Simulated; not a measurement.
# The crystal structure of Cu₃AsSe₄

Cu₃AsSe₄ (space group I4̄2m, No. 121), a = 5.538 Å and c = 10.950 Å. This is the relaxed structure, by PBEsol.

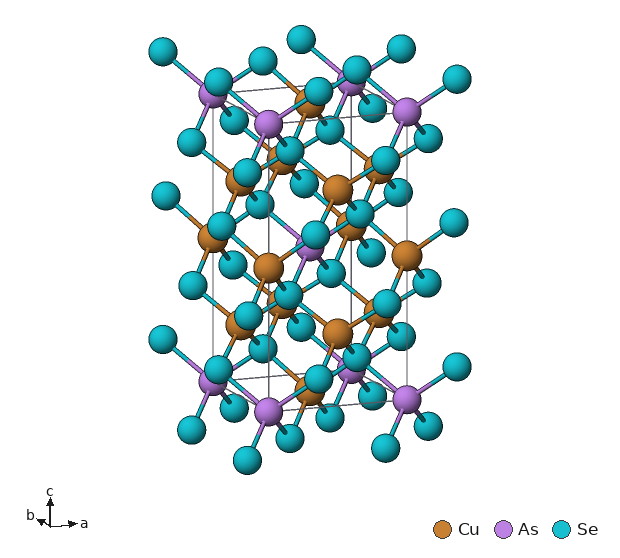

Thin lines mark the conventional cell. Atoms beyond the cell are drawn where they complete the neighbours of those inside.

**How many Se atoms surround each Cu, and how are they arranged?** Four Se, at the corners of a tetrahedron, 2.36–2.37 Å away.

**By how many Se atoms is As surrounded, and in which shape?** Four Se, at the corners of a regular tetrahedron, 2.47 Å away.

**And seen from Se: to which atoms is it bound?** To one As and three Cu.

The run says nothing on whether this crystal structure is the stable one.

Cost of the run (cell relaxation, PBEsol, Cu3AsSe4, 8 atoms, k-mesh 6×6×6, cutoff 420 eV): 41 s of wall time on 4 threads of Intel Xeon Platinum 8488C (Sapphire Rapids), shared host.
